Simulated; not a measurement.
## AlN (F-43m): N_i (4-fold void), q = −1

Aim: the structure, spin and electronic states of N_i (4-fold void) in AlN (F-43m) with charge −1. The model is a cell of 54 host atoms with 1 N put in.

Main program and level: unnamed code; plane-wave PAW DFT, r2SCAN; relaxation and single points of a defect supercell at fixed charge in a uniform background.

### 1. Set-up

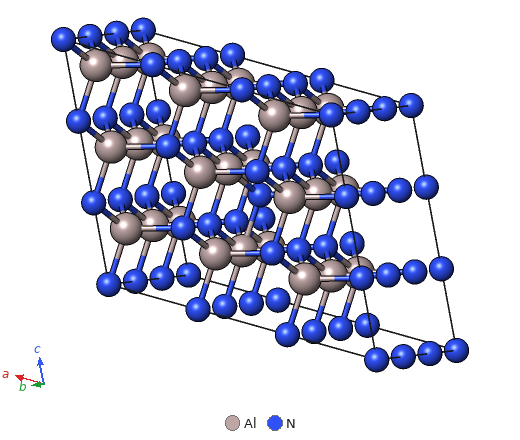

The starting structure, seen from a free direction (aluminium light grey, nitrogen blue). Bonds to atoms that aren't drawn are left out. Some periodic images of atoms are drawn too.

The cell holds 55 atoms: 27 Al and 28 N. Its edges and angles: a = 9.270 Å, b = 9.270 Å, c = 9.270 Å, α = 60.0°, β = 60.0°, γ = 60.0°. It derives from AlN (space group F-43m). Nearest the centre at fractional (0.250, 0.917, 0.250): N55 at 0.00 Å, Al21 at 1.89 Å, Al3 at 1.89 Å, Al19 at 1.89 Å, Al33 at 1.89 Å, N4 at 2.18 Å, N20 at 2.18 Å, N34 at 2.18 Å. The cell carries charge −1.

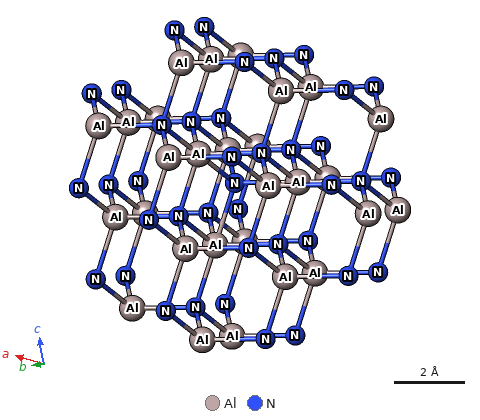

The atoms within 5 Å of the centre.

Structure file:

```xyz
55
Lattice="0.0000 6.5546 6.5546 6.5546 0.0000 6.5546 6.5546 6.5546 0.0000" Properties=species:S:1:pos:R:3 pbc="T T T"
Al    0.0000    0.0000    0.0000
N     1.0924    1.0924    1.0924
Al    2.1849    2.1849    0.0000
N     3.2773    3.2773    1.0924
Al    4.3698    4.3698    0.0000
N     5.4622    5.4622    1.0924
Al    2.1849    0.0000    2.1849
N     3.2773    1.0924    3.2773
Al    4.3698    2.1849    2.1849
N     5.4622    3.2773    3.2773
Al    6.5546    4.3698    2.1849
N     7.6471    5.4622    3.2773
Al    4.3698    0.0000    4.3698
N     5.4622    1.0924    5.4622
Al    6.5546    2.1849    4.3698
N     7.6471    3.2773    5.4622
Al    8.7395    4.3698    4.3698
N     9.8320    5.4622    5.4622
Al    0.0000    2.1849    2.1849
N     1.0924    3.2773    3.2773
Al    2.1849    4.3698    2.1849
N     3.2773    5.4622    3.2773
Al    4.3698    6.5546    2.1849
N     5.4622    7.6471    3.2773
Al    2.1849    2.1849    4.3698
N     3.2773    3.2773    5.4622
Al    4.3698    4.3698    4.3698
N     5.4622    5.4622    5.4622
Al    6.5546    6.5546    4.3698
N     7.6471    7.6471    5.4622
Al    4.3698    2.1849    6.5546
N     5.4622    3.2773    7.6471
Al    6.5546    4.3698    6.5546
N     7.6471    5.4622    7.6471
Al    8.7395    6.5546    6.5546
N     9.8320    7.6471    7.6471
Al    0.0000    4.3698    4.3698
N     1.0924    5.4622    5.4622
Al    2.1849    6.5546    4.3698
N     3.2773    7.6471    5.4622
Al    4.3698    8.7395    4.3698
N     5.4622    9.8320    5.4622
Al    2.1849    4.3698    6.5546
N     3.2773    5.4622    7.6471
Al    4.3698    6.5546    6.5546
N     5.4622    7.6471    7.6471
Al    6.5546    8.7395    6.5546
N     7.6471    9.8320    7.6471
Al    4.3698    4.3698    8.7395
N     5.4622    5.4622    9.8320
Al    6.5546    6.5546    8.7395
N     7.6471    7.6471    9.8320
Al    8.7395    8.7395    8.7395
N     9.8320    9.8320    9.8320
N     7.6471    3.2773    7.6471
```

The host's dielectric constants go in as inputs: 4.64 for the electrons alone, 8.52 with the ions, computed on the host (DFPT, PBEsol, on the r2SCAN cell), and a cell off the functional's own equilibrium shifts the ionic part.

The cell's shortest repeat is 9.3 Å.

### 2. Relaxing the atoms, r2SCAN

Random displacements of about 0.05 Å break the site symmetry at the start, so that the relaxation can reach a distorted minimum if there is one. Forces are taken at one point at (¼, ¼, ¼). The cell holds 1 electron more than the neutral one, with a uniform background that keeps it neutral on the whole.

Contents of qm1.relax/input.yaml:

```yaml
crystal:
  lattice:
    - [0.0, 2.18487925, 2.18487925]
    - [2.18487925, 0.0, 2.18487925]
    - [2.18487925, 2.18487925, 0.0]
  atoms:
    - { symbol: Al, position: [0.0, 0.0, 0.0] }
    - { symbol: "N", position: [0.25, 0.25, 0.25] }
  supercell: [3, 3, 3]
  defects: [{ interstitial: { symbol: "N", position: [0.25, 0.916667, 0.25] } }]
total_charge: -1
basis:
  ecutwfc: 500
  xc_grid: 2
hamiltonian:
  xc: r2scan
kpoints:
  mp_grid: { grid: [1, 1, 1], shift: [0.25, 0.25, 0.25] }
scf:
  occupations: { method: fixed }
  max_iter: 100
output:
  forces: true
  charged_corrections: { epsilon: 4.64, static_epsilon: 8.52 }
relax:
  f_tol: 0.02
  max_steps: 80
  random_displacement: { amplitude: 0.05, seed: 5404 }
checkpoint:
  write: "../qm1.relax.run"
  compress: false
  write_wavefunctions: true
  write_every: 100000
```

Started as:

```
> dft run input.yaml --threads 4 --pin off --max-ram 7536MiB --backend cpu --events-out ev --progress --plain --runs-dir out
```

Numbers of over 12 decimals in the logs are rounded to 6 here.

Output:

```text
[... repeated set-up lines and file paths are left out, and long positions are rounded to six places ...]
Engine: dft, aarch64-unknown-linux-gnu
Pseudopotentials: kind: paw
Pseudopotential: Al, paw, valence charge 3, recommended cutoff 500 eV (meta_gga), Al.paw
Pseudopotential: N, paw, valence charge 5, recommended cutoff 500 eV (meta_gga), N.paw
Functional definition: r2SCAN
  parameter k0 = 0.174
  parameter k1 = 0.065
  parameter a1 = 4.9479
  exchange = r2scan_x(k0 = k0, k1 = k1, a1 = a1)
  correlation = r2scan_c
Crystal: 55 atoms, lattice volume = 563.217 Å³
Basis set: ecut = 500 eV, 14331 PW (Γ), exchange–correlation on 144×144×144 points (8 copies of the dense FFT grid, shifted against one another)
Bands: 166, of which v1, the nominal top of the filled ones, is band 111 counted from 1 (110 counted from 0)
Symmetry: 1 space group operations
k-points: 1
Non-local potential: Al, projectors of the file, l = 0: 2, l = 1: 2, l = 2: 1
Non-local potential: N, projectors of the file, l = 0: 2, l = 1: 2, l = 2: 1
PAW form: soft (Blöchl's): semilocal exchange-correlation on the pseudo side does not see the compensation charge
PAW frozen core: Al, regenerated for the run's functional (the file was generated under x = pbe(κ = 0.804, μ = 0.219515), c = pbe(β = 0.066725))
PAW frozen core: N, regenerated for the run's functional (the file was generated under x = pbe(κ = 0.804, μ = 0.219515), c = pbe(β = 0.066725))
PAW one-centre angular grid: Al, 302 points (default); XC on 160 Gauss nodes
PAW one-centre angular grid: N, 302 points (default); XC on 160 Gauss nodes
Initial density: superposition of atomic densities (neutral atoms scaled as one to the charged cell's electrons: chi_scale 0, normalization atom), corrected by the library's trained network
Initial wavefunctions: pseudopotential atomic-orbital guess
Functional: x = r2scan, c = r2scan; τ floored in thin density (d = 2e-4 eV/Å³)
SCF iter   1: F=—  HF=-25428.723530 eV  |F-HF|=—  |Δ(HF+E_count)|=         —  Δρ=2.10e-2  dr2=2.47e0  dr2_τ=4.60e0  ethr=1.77e-3  ⟨swp⟩=5.0  Hψ=576  notcnv=0  defer=50
preconditioner: auto → Resta (q_TF=auto, 2.336 Å⁻¹)  ε∞=3.7  [insulator: Δε(μ)=0.204 eV  Ē_g=14.242 eV  n_scr=112 (ndim 8)  ℏωp=23.3 eV  f_vac=0.000  ε∞_Penn≈3.7]
SCF iter   2: F=—  HF=-25430.693700 eV  |F-HF|=—  |Δ(HF+E_count)|=    1.97e0  Δρ=2.52e-2  dr2=2.78e0  dr2_τ=2.14e-1  ethr=1.11e-3  ⟨swp⟩=3.0  Hψ=265  notcnv=0  defer=50
SCF iter   3: F=—  HF=-25430.651772 eV  |F-HF|=—  |Δ(HF+E_count)|=   4.19e-2  Δρ=1.91e-2  dr2=1.50e0  dr2_τ=1.24e-1  ethr=1.11e-3  ⟨swp⟩=2.0  Hψ=175  notcnv=0  defer=51
SCF iter   4: F=—  HF=-25430.569447 eV  |F-HF|=—  |Δ(HF+E_count)|=   8.23e-2  Δρ=1.52e-2  dr2=9.17e-1  dr2_τ=1.39e-2  ethr=6.74e-4  ⟨swp⟩=2.0  Hψ=117  notcnv=0  defer=50
SCF iter   5: F=—  HF=-25430.495397 eV  |F-HF|=—  |Δ(HF+E_count)|=   7.40e-2  Δρ=1.05e-2  dr2=3.45e-1  dr2_τ=2.15e-2  ethr=4.13e-4  ⟨swp⟩=2.0  Hψ=117  notcnv=0  defer=50
SCF iter   6: F=—  HF=-25430.500719 eV  |F-HF|=—  |Δ(HF+E_count)|=   5.32e-3  Δρ=1.34e-2  dr2=5.62e-1  dr2_τ=1.63e-2  ethr=1.55e-4  ⟨swp⟩=2.0  Hψ=117  notcnv=0  defer=50
SCF iter   7: F=—  HF=-25430.502448 eV  |F-HF|=—  |Δ(HF+E_count)|=   1.73e-3  Δρ=1.39e-2  dr2=6.07e-1  dr2_τ=3.16e-2  ethr=1.55e-4  ⟨swp⟩=2.0  Hψ=117  notcnv=0  defer=50
SCF iter   8: F=—  HF=-25430.497228 eV  |F-HF|=—  |Δ(HF+E_count)|=   5.22e-3  Δρ=1.13e-2  dr2=4.45e-1  dr2_τ=7.26e-3  ethr=1.55e-4  ⟨swp⟩=2.0  Hψ=117  notcnv=0  defer=50
SCF iter   9: F=—  HF=-25430.489786 eV  |F-HF|=—  |Δ(HF+E_count)|=   7.44e-3  Δρ=2.30e-3  dr2=1.84e-2  dr2_τ=8.32e-4  ethr=1.55e-4  ⟨swp⟩=1.0  Hψ=116  notcnv=0  defer=50
SCF iter  10: F=—  HF=-25430.490268 eV  |F-HF|=—  |Δ(HF+E_count)|=   4.82e-4  Δρ=3.06e-3  dr2=3.28e-2  dr2_τ=1.57e-3  ethr=8.27e-6  ⟨swp⟩=2.0  Hψ=117  notcnv=0  defer=50
SCF iter  11: F=—  HF=-25430.489902 eV  |F-HF|=—  |Δ(HF+E_count)|=   3.66e-4  Δρ=1.22e-3  dr2=3.18e-3  dr2_τ=2.47e-4  ethr=8.27e-6  ⟨swp⟩=2.0  Hψ=175  notcnv=0  defer=50
SCF iter  12: F=—  HF=-25430.491164 eV  |F-HF|=—  |Δ(HF+E_count)|=   1.26e-3  Δρ=1.66e-2  dr2=7.98e-1  dr2_τ=3.04e-2  ethr=1.43e-6  ⟨swp⟩=2.0  Hψ=201  notcnv=0  defer=50  recentre
SCF iter  13: F=—  HF=-25430.489622 eV  |F-HF|=—  |Δ(HF+E_count)|=   1.54e-3  Δρ=8.30e-4  dr2=1.62e-3  dr2_τ=5.33e-5  ethr=1.43e-6  ⟨swp⟩=2.0  Hψ=201  notcnv=0  defer=50
SCF iter  14: F=—  HF=-25430.489639 eV  |F-HF|=—  |Δ(HF+E_count)|=   1.75e-5  Δρ=9.44e-4  dr2=3.28e-3  dr2_τ=1.24e-4  ethr=7.28e-7  ⟨swp⟩=1.0  Hψ=116  notcnv=0  defer=50
SCF iter  15: F=—  HF=-25430.489608 eV  |F-HF|=—  |Δ(HF+E_count)|=   3.17e-5  Δρ=7.17e-4  dr2=1.57e-3  dr2_τ=5.41e-5  ethr=7.28e-7  ⟨swp⟩=1.0  Hψ=116  notcnv=0  defer=50
SCF iter  16: F=—  HF=-25430.489606 eV  |F-HF|=—  |Δ(HF+E_count)|=   1.68e-6  Δρ=7.09e-4  dr2=1.79e-3  dr2_τ=6.92e-5  ethr=7.09e-7  ⟨swp⟩=1.0  Hψ=116  notcnv=0  defer=50
SCF iter  17: F=—  HF=-25430.489584 eV  |F-HF|=—  |Δ(HF+E_count)|=   2.24e-5  Δρ=3.29e-4  dr2=3.63e-4  dr2_τ=1.12e-5  ethr=7.09e-7  ⟨swp⟩=1.0  Hψ=116  notcnv=0  defer=50
SCF iter  18: F=—  HF=-25430.489570 eV  |F-HF|=—  |Δ(HF+E_count)|=   1.36e-5  Δρ=4.23e-4  dr2=5.03e-4  dr2_τ=1.75e-5  ethr=1.64e-7  ⟨swp⟩=1.0  Hψ=116  notcnv=0  defer=50
SCF iter  19: F=—  HF=-25430.489564 eV  |F-HF|=—  |Δ(HF+E_count)|=   5.99e-6  Δρ=2.83e-4  dr2=2.66e-4  dr2_τ=9.59e-6  ethr=1.64e-7  ⟨swp⟩=1.0  Hψ=116  notcnv=0  defer=50
SCF iter  20: F=—  HF=-25430.489532 eV  |F-HF|=—  |Δ(HF+E_count)|=   3.19e-5  Δρ=1.43e-4  dr2=4.00e-5  dr2_τ=1.44e-6  ethr=1.20e-7  ⟨swp⟩=2.0  Hψ=200  notcnv=0  defer=50
SCF iter  21: F=—  HF=-25430.489533 eV  |F-HF|=—  |Δ(HF+E_count)|=   9.33e-7  Δρ=3.66e-4  dr2=2.71e-4  dr2_τ=1.01e-5  ethr=1.80e-8  ⟨swp⟩=1.0  Hψ=116  notcnv=0  defer=50  recentre
SCF iter  22: F=-25430.489531 eV  HF=-25430.489532 eV  |F-HF|=1.09e-6  |Δ(HF+E_count)|=   1.42e-6  Δρ=3.22e-5  dr2=2.51e-6  dr2_τ=1.19e-7  ethr=4.50e-9  ⟨swp⟩=2.0  Hψ=371  notcnv=0
SCF 1 converged in 22 iterations: F = -25430.489531 eV  dr2 = 2.51e-6
  greatest PAW one-centre occupation: 0.856 electrons in one spin orbital (limit 2), on the N atom at site 54 (counted from 0), in its partial waves of l = 0
relax step   1: F+E_penalty+E_count = -25430.48953061 eV  Δ(F+E_penalty+E_count) = +0.000e0 eV  max|allowed force component| = 5.223e0 eV/Å  Δτ_max = 0.0000 Å  (22 SCF iters, dr2 threshold 1.00e-5 eV, accepted)
[... the SCF cycles and remarks between the steps are left out from here to the last step ...]
relax step   2: F+E_penalty+E_count = -25433.04189028 eV  Δ(F+E_penalty+E_count) = -2.552e0 eV  max|allowed force component| = 2.632e0 eV/Å  Δτ_max = 0.1637 Å  (9 SCF iters, dr2 threshold 1.00e-4 eV, accepted)
[...]
relax step  15: F+E_penalty+E_count = -25435.21578075 eV  Δ(F+E_penalty+E_count) = +6.659e-2 eV  max|allowed force component| = 9.219e-1 eV/Å  Δτ_max = 0.1963 Å  (6 SCF iters, dr2 threshold 1.21e-5 eV, rejected (line search))
relax step  16: F+E_penalty+E_count = -25435.29696501 eV  Δ(F+E_penalty+E_count) = -1.460e-2 eV  max|allowed force component| = 4.133e-1 eV/Å  Δτ_max = 0.0982 Å  (7 SCF iters, accepted)
relax step  17: F+E_penalty+E_count = -25435.28583343 eV  Δ(F+E_penalty+E_count) = +1.113e-2 eV  max|allowed force component| = 8.958e-1 eV/Å  Δτ_max = 0.0976 Å  (5 SCF iters, dr2 threshold 1.00e-4 eV, rejected (line search))
relax step  18: F+E_penalty+E_count = -25435.31458102 eV  Δ(F+E_penalty+E_count) = -1.762e-2 eV  max|allowed force component| = 3.887e-1 eV/Å  Δτ_max = 0.0488 Å  (7 SCF iters, accepted)
relax step  19: F+E_penalty+E_count = -25435.32649535 eV  Δ(F+E_penalty+E_count) = -1.191e-2 eV  max|allowed force component| = 3.185e-1 eV/Å  Δτ_max = 0.0488 Å  (5 SCF iters, dr2 threshold 1.00e-4 eV, accepted)
relax step  20: F+E_penalty+E_count = -25435.33444721 eV  Δ(F+E_penalty+E_count) = -7.952e-3 eV  max|allowed force component| = 1.455e-1 eV/Å  Δτ_max = 0.0750 Å  (5 SCF iters, dr2 threshold 6.81e-5 eV, accepted)
relax step  21: F+E_penalty+E_count = -25435.33642704 eV  Δ(F+E_penalty+E_count) = -1.980e-3 eV  max|allowed force component| = 8.382e-2 eV/Å  Δτ_max = 0.0267 Å  (5 SCF iters, dr2 threshold 4.41e-6 eV, accepted)
relax step  22: F+E_penalty+E_count = -25435.33427171 eV  Δ(F+E_penalty+E_count) = +2.155e-3 eV  max|allowed force component| = 1.097e-1 eV/Å  Δτ_max = 0.0304 Å  (6 SCF iters, dr2 threshold 1.47e-6 eV, rejected (line search))
relax step  23: F+E_penalty+E_count = -25435.33738677 eV  Δ(F+E_penalty+E_count) = -9.597e-4 eV  max|allowed force component| = 3.871e-2 eV/Å  Δτ_max = 0.0110 Å  (7 SCF iters, accepted)
relax step  24: F+E_penalty+E_count = -25435.33614177 eV  Δ(F+E_penalty+E_count) = +1.245e-3 eV  max|allowed force component| = 2.443e-1 eV/Å  Δτ_max = 0.0125 Å  (6 SCF iters, rejected (line search))
SCF iter   1: F=—  HF=-25435.338105 eV  |F-HF|=—  |Δ(HF+E_count)|=         —  Δρ=7.77e-4  dr2=1.70e-3  dr2_τ=5.06e-3  ethr=8.27e-6  ⟨swp⟩=5.0  Hψ=332  notcnv=0  defer=53
SCF iter   2: F=—  HF=-25435.338032 eV  |F-HF|=—  |Δ(HF+E_count)|=   7.32e-5  Δρ=3.92e-4  dr2=4.50e-4  dr2_τ=2.62e-5  ethr=7.65e-7  ⟨swp⟩=2.0  Hψ=285  notcnv=0  defer=53
SCF iter   3: F=—  HF=-25435.337968 eV  |F-HF|=—  |Δ(HF+E_count)|=   6.38e-5  Δρ=1.11e-4  dr2=5.37e-5  dr2_τ=1.40e-5  ethr=2.03e-7  ⟨swp⟩=2.0  Hψ=226  notcnv=0  defer=51
SCF iter   4: F=—  HF=-25435.337728 eV  |F-HF|=—  |Δ(HF+E_count)|=   2.40e-4  Δρ=2.75e-5  dr2=2.30e-6  dr2_τ=1.65e-7  ethr=2.42e-8  ⟨swp⟩=2.0  Hψ=226  notcnv=0  defer=51
SCF iter   5: F=—  HF=-25435.337729 eV  |F-HF|=—  |Δ(HF+E_count)|=   1.20e-6  Δρ=5.38e-6  dr2=1.54e-7  dr2_τ=2.91e-8  ethr=1.03e-9  ⟨swp⟩=2.0  Hψ=226  notcnv=0  defer=51
SCF iter   6: F=-25435.337729 eV  HF=-25435.337729 eV  |F-HF|=6.20e-9  |Δ(HF+E_count)|=   1.20e-8  Δρ=1.75e-6  dr2=1.56e-8  dr2_τ=2.58e-9  ethr=4.50e-11  ⟨swp⟩=4.0  Hψ=476  notcnv=0
SCF 25 converged in 6 iterations: F = -25435.337729 eV  dr2 = 1.56e-8
relax step  25: F+E_penalty+E_count = -25435.33772923 eV  Δ(F+E_penalty+E_count) = -3.425e-4 eV  max|allowed force component| = 1.114e-2 eV/Å  Δτ_max = 0.0019 Å  (6 SCF iters, accepted)
NSCF: frozen V_eff on 1 k-points
the band table was solved once a step of the walk had ended and its energy, with any forces and stress, was formed, with the checks that follow a solve (962 applications of the Hamiltonian). They found nothing against the state; [...]
iter 1 solved again at ethr=7.03e-12 eV; its pass at ethr=3.10e-3 eV (dr2=1.56e-8 eV) is discarded
SCF iter   1: F=—  HF=-25435.337729 eV  |F-HF|=—  |Δ(HF+E_count)|=         —  Δρ=1.75e-6  dr2=1.56e-8  dr2_τ=2.58e-9  ethr=7.03e-12  ⟨swp⟩=1.0  Hψ=461  notcnv=0
SCF iter   2: F=-25435.337729 eV  HF=-25435.337729 eV  |F-HF|=8.95e-10  |Δ(HF+E_count)|=   1.06e-9  Δρ=6.89e-7  dr2=2.03e-9  dr2_τ=3.25e-10  ethr=7.03e-12  ⟨swp⟩=3.0  Hψ=392  notcnv=0
SCF 26 converged in 2 iterations: F = -25435.337729 eV  dr2 = 2.03e-9
NSCF: frozen V_eff on 1 k-points
the band table was solved once a step of the walk had ended and its energy, with any forces and stress, was formed, with the checks that follow a solve (649 applications of the Hamiltonian). They found nothing against the state; [...]
SCF converged after 2 iterations
Free energy (F): -25435.337729 eV
Harris-Foulkes:  -25435.337729 eV  (|F-HF|=8.95e-10)
Internal energy: -25435.337729 eV  (E = F + TS)
E sigma→0 (E₀):  -25435.337729 eV
Fermi energy:    8.933784 eV
--- Per-component energies (eV) ---
  E_band       = 355.075250
  E_kinetic    = 4508.225555
  E_local      = -6327.470858  (includes V_loc(G=0)·N_el)
  E_nonlocal   = 1515.964857
  E_hartree    = 2230.567661
  E_xc         = -2743.127729
  E_vxc        = -3322.082435  (∫ρ·V_xc dr)
  E_paw        = -16399.589041  (= ΣΔE_a)
  E_vpaw       = -659.312714  (= ΣTr[D̂ρ^β])
  E_aug_tail   = 0.000493  (compensation charges beyond the density's cutoff)
  E_vtau       = 178.614943  (kinetic-family band-sum trace: ∫τ·v_τ [+ j·A + Jᵃ·Aᵃ] dr)
  E_ewald      = -8217.457942
  E_core_change = -2.450726  (= ΣΔE_core)
  E_smearing   = -0.000000  (= −TS)
  E_closure    = -0.000000  (closes the sum)
  E_deformation_potential = -17.392740  (in the stress; not in F)
  Σ components = -25435.337729   (vs F -25435.337729, Δ=0.00e0)
--- Forces (eV/Å), atoms counted from 1 ---
  atom   1  Al     0.00424976     0.00474879    -0.00072078
  atom   2  N      0.00634932    -0.00803448     0.00506687
  atom   3  Al    -0.00285554     0.00133701    -0.00265425
  atom   4  N     -0.00659979     0.00083401     0.00204396
  [... 11 atoms left out ...]
  atom  16  N      0.00488808     0.00369182    -0.00845651
  [... 2 atoms left out ...]
  atom  19  Al     0.00176300    -0.00053042    -0.00107219
  atom  20  N      0.01202574    -0.00737593     0.00884705
  atom  21  Al    -0.00040423    -0.00076321     0.00126219
  [... 11 atoms left out ...]
  atom  33  Al     0.00213009    -0.01046471     0.00772665
  atom  34  N      0.00631648     0.00339325    -0.00377759
  [... 20 atoms left out ...]
  atom  55  N      0.00323516    -0.00297359     0.00269879
  max |Σ_I F_I| component: 4.93e-2 eV/Å
--- Charged-cell corrections in eV (Makov–Payne, q = -1.000 e, ε = 8.520) ---
  F (periodic)     = -25435.337729  (uncorrected; the corrections below are reported, never added to it)
  E_corr1          = +0.295549  (monopole, q²α_M/2εL)
  F Makov-Payne    = -25435.042180  (F + E_corr1; no measured alignment; for a localised charge, not one spread in a band: unchecked)
  no potential alignment in this run, which stands beside a crystal: run the host's input off dft write-host-input, and read the two finished runs by dft place-levels (neither reads a slab, a wire or a sheet, whose cell leaves a vacuum)
--- Band table (eV) ---
  k-point 0: bands = ["-10.2927", "-8.7190", "-8.0566", "-7.7218", [... 158 left out ...] "18.5493", "18.7130", "18.9339", "18.9862"]
--- Relaxed structure (25 steps of the walk, 20 accepted, 0 SCFs on fresh bases) ---
  F+E_penalty+E_count = -25435.33772923 eV   max|allowed force component| = 1.114e-2 eV/Å
  atoms:
    - { symbol: Al, position: [-0.003583, 0.009526, -0.004614] }
    - { symbol: N, position: [0.061959, 0.113522, 0.068978] }
    - { symbol: Al, position: [0.026295, -0.017968, 0.315743] }
    - { symbol: N, position: [0.090346, 0.076885, 0.408717] }
    [... 11 atoms left out ...]
    - { symbol: N, position: [0.071858, 0.733830, 0.436815] }
    [... 2 atoms left out ...]
    - { symbol: Al, position: [0.311150, 0.054284, -0.010437] }
    - { symbol: N, position: [0.424012, 0.112409, 0.067592] }
    - { symbol: Al, position: [0.341393, -0.018460, 0.314727] }
    [... 11 atoms left out ...]
    - { symbol: Al, position: [0.325853, 0.655970, 0.358269] }
    - { symbol: N, position: [0.425003, 0.733375, 0.435881] }
    [... 20 atoms left out ...]
    - { symbol: N, position: [0.307175, 0.869094, 0.179346] }
```

It took 3.2 min on 4 threads of Arm Neoverse V1, shared host; peak memory 1.2 GiB.

(Part 1 of 2 ends here.)

[Logs are printed without paths, hosts, clocks, repeated set-up lines and the standing remarks that a program may print on its own settings, such as how far it seeks lower states.]

[Hosts, paths, dates, database ids (printed as entryN), source tags and the programs' standing remarks are cut or masked in the printed files.]

[A defect's name tells the site on which it was built; relaxed atoms can leave that site.]

[For some hosts the program warned that the k-mesh of the response run may be too coarse for force constants and the static dielectric constant; such warnings are not shown here.]
